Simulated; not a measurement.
# Static equation of state of ThTi2O6 (C2/m) (72 atoms)

The cell holds 72 atoms: 8 Th, 16 Ti and 48 O. Cell: a = 9.937 Å, b = 7.576 Å, c = 14.148 Å, α = 90.0°, β = 119.6°, γ = 90.0°. It derives from ThTi2O6 (C2/m), repeated 1×2×2. The starting structure: ThTi2O6, space group C2/m, structure from the Crystallography Open Database, 1 x 2 x 2 conventional cells; every coordinate displaced by a Gaussian of 0.02 Å.

Calculated with an electronic-structure code: Kohn-Sham DFT, r2SCAN, PAW (set soft_2), plane waves; cutoff 500 eV, Γ point, fixed occupations. Cell and atoms were relaxed first, to V0 = 12.868 Å³ an atom at a residual P0 = -0.003 GPa. The cell was then scaled evenly, and the atoms were relaxed at each volume.

| volume (Å³/atom) | pressure (GPa) |
| --- | --- |
| 12.482 | 5.158 |
| 12.675 | ? |
| 13.254 | -4.580 |
| 13.511 | -7.315 |

Task: Fit the third-order Birch–Murnaghan equation to the rows given and interpolate to the withheld row.

Worked fit:

Take the Eulerian strain f = ½[(V0/V)^(2/3) − 1] and the normalised pressure F = (P − P0) / [3f(1 + 2f)^(5/2)]. The third-order Birch–Murnaghan equation is then the line F = B0 + (3/2)B0(B′ − 4) f, so u = f and v = F.

```
      u = f  v = F (GPa)
  0.0102571      159.425
-0.00975643      164.271
 -0.0160018      165.224
```

With n = 3: mean u = -0.00516706, mean v = 162.973, Σ(u − ū)² = 3.764e-4, Σ(u − ū)(v − v̄) = -0.085075. Slope b = -0.085075 / 3.764e-4 = -226.05; intercept a = v̄ − b ū = 161.81.

So B0 = a = 162 GPa and B′ = 4 + 2b/(3a) = 3.07. At the withheld volume f = 0.005063, F = a + b f = 160.7 GPa, and P = P0 + 3f(1 + 2f)^(5/2) F.

Prediction at 12.675: 2.500 GPa. The run gave 2.587 GPa, so the fit is low by 0.087 GPa (3.4 % of the value).

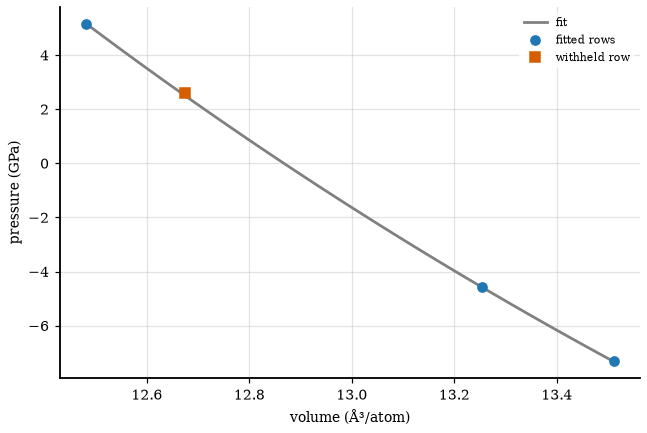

The fit, the rows that it rests on and the withheld row.

B′ = 3.1 lies in the range of 3 to 6 that is common for dense crystals. Among the rows given, the largest miss of the fit is at 13.511, by 0.0088 GPa (0.071 % of the range of the table).

Limits: Static cells at zero temperature; the cell shape is held. The program notes that the SCF threshold of these relaxations is loose for the stress. Only the Γ point is sampled, in a cell whose shortest periodic width is 8 Å.

Wall times in the study that this comes from, which may hold more runs than are used here (r2SCAN, ThTi2O6, 72 atoms, k-mesh 1×1×1, cutoff 500 eV), all on 4 threads of Arm Neoverse V2, shared host:

| run | runs | wall time |
| --- | --- | --- |
| SCF and DOS | 1 | 39 s |
| relaxation of atoms | 4 | 70 s to 2.1 min each |

[Logs are printed without paths, hosts, clocks, repeated set-up lines and the standing remarks that a program may print on its own settings, such as how far it seeks lower states.]

[Hosts, paths, dates, database ids (printed as entryN), source tags and the programs' standing remarks are cut or masked in the printed files.]
